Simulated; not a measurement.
# Atoms in YTe

YTe, hexagonal, space group P6̄m2 (No. 187), with a = 4.113 Å and c = 4.056 Å. The picture shows the structure after relaxing cell and atoms with r²SCAN.

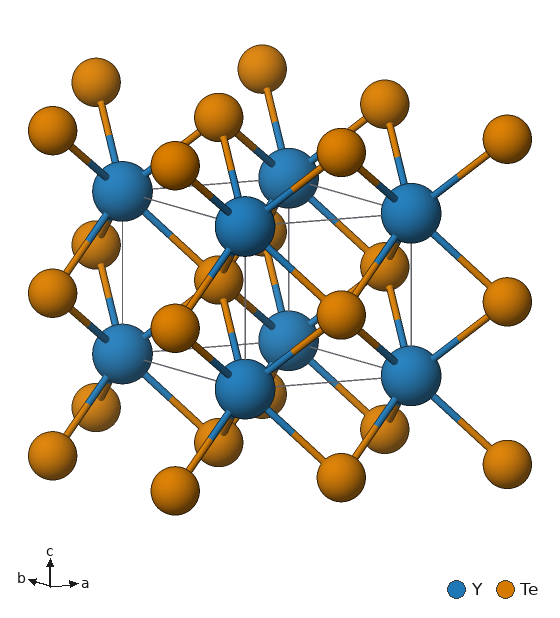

Thin lines mark the conventional cell. Atoms beyond the cell are drawn where they complete the neighbours of those inside.

**By how many Te atoms is Y surrounded, and in which shape?** Six Te, at the corners of a trigonal prism, 3.12 Å away.

**And seen from Te: to which atoms is it bound?** To six Y.

**Which formula do these two numbers give?** Each Y has 6 bonds to Te and each Te has 6 to Y, so there is 6/6 = 1 Te for each Y: YTe.

Whether YTe takes this structure at room conditions isn't tested here.

Measured cost: 5 min on 1 thread of Arm Neoverse N1, shared host (cell relaxation, r2SCAN, spin-polarised, YTe, 2 atoms, k-mesh 11×11×10, cutoff 500 eV).
